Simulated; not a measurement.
# TaC(111): what the surface adds to the bands

A slab of TaC (space group Fm3̄m) with (111) faces that both end in Ta, which leaves the slab with another make-up than the crystal, 11 atomic planes thick (a = 3.144 Å in the plane). The left map weighs each state by its share in the outer layers of one face and the vacuum above them, the right one by its share in a slice in the middle. Computed with PBE (a plane-wave cutoff of 420 eV and 12 × 12 × 1 k-points). Zero is the Fermi level.

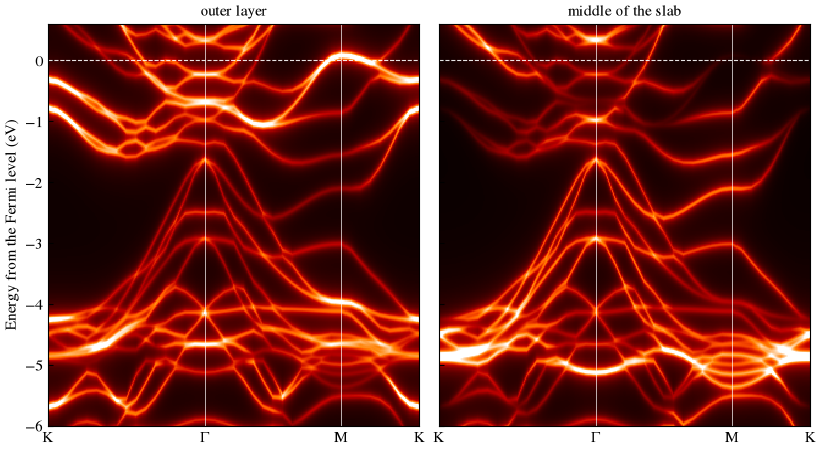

**Which states would you call surface states, and how can you tell?** Those with their weight in the outer layers and next to none in the middle, such as the level at −0.78 eV at K. With only 11 planes, though, a film level with a node in the middle can look much the same.

**Why are there so many separate lines?** The slab is 11 atomic planes thick, so each bulk band appears as a bundle of standing waves across the film.

Levels at the labelled points that keep to the outer layers:

```
point  energy (eV)  weight in the two outer regions (%)  weight in the middle region (%)
    K        −0.78                                   99                                1
    K        −5.69                                   98                                1
    M         0.08                                   98                                2
```

For comparison, half of all levels shown have more than 56 % of their weight in the outer regions and more than 42 % in the middle one. In a film of 11 planes other surface states can reach the middle too and so miss this list.

For this picture levels are drawn 100 meV wide (full width at half height), and joined by number between the computed points, so a crossing can look like a narrow gap; bright means much weight. Each panel has its own colour scale. Spin–orbit coupling is left out; with Ta it would split and shift some states.

Measured cost: 27 s on 2 threads of Arm Neoverse V2, shared host (SCF, states at listed k-points, fields at the nuclei and DOS, PBE, Ta6C5, 11 atoms, k-mesh 12×12×1, cutoff 420 eV).
